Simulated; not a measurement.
SnPbSe₂: single-point calculation

- system: SnPbSe₂ (4 atoms in the cell)
- method: DFT PBE, scalar-relativistic, plane waves, PAW, no spin polarisation

The structure derives from a Materials Project entry. Figures and captions count atoms from 1; the log counts them from 0 in places.

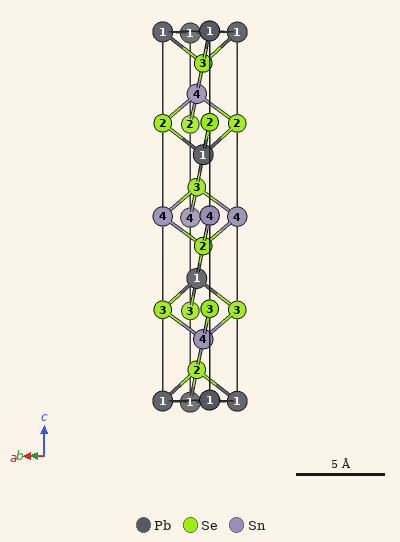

Fig. 1: The structure (ball-and-stick view of the cell 3 times as large as that of the calculation, set on its symmetry axes, seen at an oblique angle; atoms are numbered from 1 in the order of the input). An atom can appear more than once, as a periodic image.

Summary

- outcome: converged
- space group (tolerance 0.01 Å): R-3m (166)
- electrons treated: 60
- free energy: −28870.7651 eV
- Fermi energy: 9.036 eV
- gap on the k-point mesh: 0.08 eV
- pressure: 0.80 GPa
- largest force (length of the vector): 0.015 eV/Å
- hardware: 4 threads of Arm Neoverse V2, 24 GiB of memory available, shared host
- wall time: 1.8 s (CPU time 6.6 s)
- peak memory: 0.5 GiB

Notes

Spin–orbit coupling is left out, which matters for Pb.

Input
```yaml
crystal:
  lattice:
    - [2.1573117076, 1.2455244952, 7.0447185195]
    - [-2.1573117076, 1.2455244952, 7.0447185195]
    - [0.0, -2.4910489902, 7.0447185195]
  atoms:
    - { symbol: Pb, position: [0.0, 0.0, 0.0] }
    - { symbol: Se, position: [0.7525598, 0.7525598, 0.7525598] }
    - { symbol: Se, position: [0.2474402, 0.2474402, 0.2474402] }
    - { symbol: Sn, position: [0.5, 0.5, 0.5] }
basis:
  ecutwfc: 420
  ecutrho_ratio: 4
kpoints:
  mp_grid: { grid: [6, 6, 6] }
hamiltonian:
  xc: pbe
scf:
  occupations: { method: gaussian, width: 0.05 }
output:
  forces: true
  stress: true
  eigenvalues: true
```

Launched with:
```bash
dft run input.yaml --threads 4 --pin off --max-ram 8192MiB --backend cpu --events-out ev --progress --plain --runs-dir out
```

What the program printed
```
basis.fft_grid_basis auto: the FFT boxes are laid along the combinations [[1, 0, -1], [0, 1, -1], [0, 0, 1]] of the cell's own vectors, 4.315, 4.315 and 7.472 Å long. The dense box has 30×30×50 points. Along the cell's own vectors, as sized, it would have 50×50×50, 2.78 times as many. Of the 12 symmetry operations that the crystal satisfies within crystal.symmetry.tolerance (time reversal apart; of a slab, those that keep its plane) the dense box along the cell's own vectors carries 12, and the one as laid loses 8 of those. basis.fft_grid_basis: typed keeps the cell's own vectors: state it where this run's energies or levels are differenced outside the engine with another run's, or held beside a run that keeps those vectors.
Engine: dft, aarch64-unknown-linux-gnu
Pseudopotentials: kind: paw
Pseudopotential: Pb, paw, valence charge 14, recommended cutoff 420 eV (normal), Pb.paw
Pseudopotential: Se, paw, valence charge 16, recommended cutoff 420 eV (normal), Se.paw
Pseudopotential: Sn, paw, valence charge 14, recommended cutoff 420 eV (normal), Sn.paw
Functional definition: PBE
  parameter kappa = 0.804
  parameter beta = 0.06672455060314922
  exchange = pbe_x(kappa = kappa, mu = beta*pi^2/3)
  correlation = pbe_c(beta = beta)
Crystal: 4 atoms, lattice volume = 113.574 Å³
Basis set: ecut = 420 eV, 2171 PW (Γ), FFT grids on a1−a3, a2−a3, a3, exchange–correlation on 60×60×100 points (8 copies of the dense FFT grid, shifted against one another)
Bands: 36, of which v1, the nominal top of the filled ones, is band 30 counted from 1 (29 counted from 0)
Symmetry: 12 space group operations
Space group: R-3m (ITA 166), of the structure as read, at distance tolerance 4.8e-5 Å
k-points: 32 of 216
Non-local potential: Pb, projectors of the file, l = 0: 2, l = 1: 2, l = 2: 2, l = 3: 2
Non-local potential: Se, projectors of the file, l = 0: 2, l = 1: 2, l = 2: 3, l = 3: 1
Non-local potential: Sn, projectors of the file, l = 0: 2, l = 1: 2, l = 2: 2, l = 3: 2
PAW form: soft (Blöchl's): semilocal exchange-correlation on the pseudo side does not see the compensation charge
PAW one-centre angular grid: Pb, 590 points (default); XC on 64 Gauss nodes
PAW one-centre angular grid: Se, 590 points (default); XC on 64 Gauss nodes
PAW one-centre angular grid: Sn, 590 points (default); XC on 64 Gauss nodes
Initial density: superposition of atomic densities (neutral atoms: chi_scale 0, normalization atom), corrected by the library's trained network
Initial wavefunctions: pseudopotential atomic-orbital guess
Functional: x = pbe(κ = 0.804, μ = 0.2195149727645171), c = pbe(β = 0.06672455060314922)
SCF iter   1: F=—  HF=-28870.766766 eV  |F-HF|=—  |Δ(HF+E_count)|=         —  Δρ=6.31e-4  dr2=5.32e-4  ethr=1.77e-3  ⟨swp⟩=7.8  Hψ=4843  notcnv=0
preconditioner: auto → Resta (q_TF=auto, 2.453 Å⁻¹)  ε∞=3.0  [insulator: Δε(μ)=0.081 eV  Ē_g=15.514 eV  σ=0.050 eV  W_gap=0.73  n_scr=28 (ndim 8)  ℏωp=22.0 eV  f_vac=0.019  D(μ)=0.32/eV (n_scr^D=0)  ε∞_Penn≈3.0]
SCF iter   2: F=—  HF=-28870.765068 eV  |F-HF|=—  |Δ(HF+E_count)|=   1.70e-3  Δρ=3.35e-4  dr2=9.25e-5  ethr=8.87e-7  ⟨swp⟩=2.2  Hψ=2392  notcnv=0  defer=1
SCF iter   3: F=—  HF=-28870.765102 eV  |F-HF|=—  |Δ(HF+E_count)|=   3.39e-5  Δρ=1.65e-4  dr2=2.16e-5  ethr=1.54e-7  ⟨swp⟩=2.9  Hψ=1992  notcnv=0
automatic band count: iteration 3 solves 35 bands in place of 36: the levels show a gap, and the empty bands left out lie too high to hold charge; the band table lists the bands solved (type scf.n_extra_bands for more)
SCF iter   4: F=—  HF=-28870.765134 eV  |F-HF|=—  |Δ(HF+E_count)|=   3.17e-5  Δρ=4.51e-5  dr2=1.86e-6  ethr=3.61e-8  ⟨swp⟩=2.0  Hψ=1584  notcnv=0
SCF iter   5: F=—  HF=-28870.765136 eV  |F-HF|=—  |Δ(HF+E_count)|=   1.92e-6  Δρ=1.47e-5  dr2=2.01e-7  ethr=3.10e-9  ⟨swp⟩=2.0  Hψ=2064  notcnv=0
SCF iter   6: F=-28870.765136 eV  HF=-28870.765136 eV  |F-HF|=1.16e-8  |Δ(HF+E_count)|=   6.71e-8  Δρ=4.05e-6  dr2=1.61e-8  ethr=1.67e-10  ⟨swp⟩=6.6  Hψ=4765  notcnv=0
SCF 1 converged in 6 iterations: F = -28870.765136 eV  dr2 = 1.61e-8
  greatest PAW one-centre occupation: 1.000 electrons in one spin orbital (limit 2), on the Se atom at site 2 (counted from 0), in its partial waves of l = 2
```

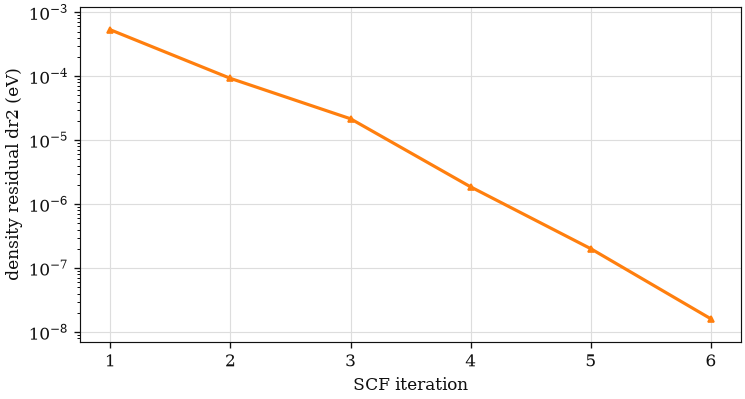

Fig. 2: Convergence of the self-consistent field: density residual dr2 against the SCF iteration. The residual falls at every step.

```
SCF converged after 6 iterations
Free energy (F): -28870.765136 eV
Harris-Foulkes:  -28870.765136 eV  (|F-HF|=1.16e-8)
Internal energy: -28870.764726 eV  (E = F + TS)
E sigma→0 (E₀):  -28870.764931 eV
Entropy (-TS):   -0.000410 eV (-0.102 meV/atom)
Fermi energy:    9.035919 eV
--- Per-component energies (eV) ---
  E_band       = -913.083685
  E_kinetic    = 708.545042
  E_local      = -6907.280032  (includes V_loc(G=0)·N_el)
  E_nonlocal   = -874.479531
  E_hartree    = 3414.252940
  E_xc         = -812.985674
  E_vxc        = -425.784706  (∫ρ·V_xc dr)
  E_paw        = -18358.720573  (= ΣΔE_a)
  E_vpaw       = -242.582667  (= ΣTr[D̂ρ^β])
  E_aug_tail   = -0.001153  (compensation charges beyond the density's cutoff)
  E_ewald      = -6040.095745
  E_smearing   = -0.000410  (= −TS)
  E_closure    = -0.000000  (closes the sum)
  Σ components = -28870.765136   (vs F -28870.765136, Δ=0.00e0)
--- Forces (eV/Å), atoms counted from 1 ---
  atom   1  Pb    -0.00000000     0.00000000     0.00000000
  atom   2  Se    -0.00000000     0.00000000     0.01512597
  atom   3  Se     0.00000000    -0.00000000    -0.01512597
  atom   4  Sn    -0.00000000     0.00000000     0.00000000
  max |Σ_I F_I| component: 8.32e-30 eV/Å
--- Stress (GPa, compression-positive) ---
        0.784330       0.000000       0.000000
        0.000000       0.784330       0.000000
        0.000000       0.000000       0.819108
  P = ⅓ Tr σ = 0.7959 GPa (7.959 kbar)
--- Band table (eV; the first three rows and the last of 32) ---
  k-point 0: bands = ["-38.5821", "-38.5821", "-38.5821", "-38.5821", "-38.5803", "-38.5803", "-38.5802", "-38.5802", "-38.5800", "-38.5800", "-12.6662", "-12.6662", "-12.6647", "-12.6590", "-12.6590", "-8.1323", "-8.1323", "-8.1169", "-8.1035", "-8.1035", "-4.7961", "-3.8325", "0.3416", "3.2411", "6.8370", "6.8370", "6.8447", "7.1510", "7.1510", "8.9883", "9.0670", "10.3200", "10.3200", "13.2976", "13.3048"]
  k-point 1: bands = ["-38.5821", "-38.5821", "-38.5821", "-38.5821", "-38.5803", "-38.5803", "-38.5802", "-38.5802", "-38.5800", "-38.5800", "-12.6686", "-12.6639", "-12.6630", "-12.6602", "-12.6586", "-8.1436", "-8.1245", "-8.1127", "-8.1087", "-8.1034", "-4.6174", "-3.7404", "0.5232", "2.6632", "5.6597", "6.6294", "6.7142", "6.8089", "7.5138", "7.9931", "10.1887", "10.9246", "11.2775", "12.4015", "12.8000"]
  k-point 2: bands = ["-38.5821", "-38.5821", "-38.5821", "-38.5821", "-38.5803", "-38.5803", "-38.5803", "-38.5802", "-38.5800", "-38.5799", "-12.6745", "-12.6635", "-12.6625", "-12.6577", "-12.6546", "-8.1717", "-8.1203", "-8.1166", "-8.0972", "-8.0952", "-4.1550", "-3.5896", "0.6922", "1.9592", "4.4076", "6.2187", "6.3296", "6.3629", "6.8633", "7.6168", "10.6594", "11.4206", "11.8597", "12.3831", "12.4927"]
  k-point 31: bands = ["-38.5821", "-38.5821", "-38.5821", "-38.5821", "-38.5803", "-38.5803", "-38.5803", "-38.5803", "-38.5800", "-38.5800", "-12.6662", "-12.6662", "-12.6647", "-12.6590", "-12.6590", "-8.1323", "-8.1323", "-8.1166", "-8.1036", "-8.1036", "-4.3992", "-4.3713", "1.0958", "2.3358", "6.9379", "6.9379", "6.9729", "6.9729", "7.7676", "7.8634", "10.6906", "11.2365", "11.4045", "11.4045", "11.6096"]
```

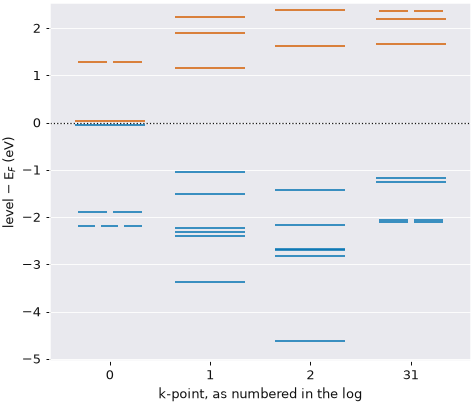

Fig. 3: Kohn–Sham levels near the Fermi level (dotted) at the few k-points that the log prints; levels within 0.02 eV of each other stand side by side. Among these points the highest filled and lowest empty levels are 0.08 eV apart, which is the gap on the mesh.
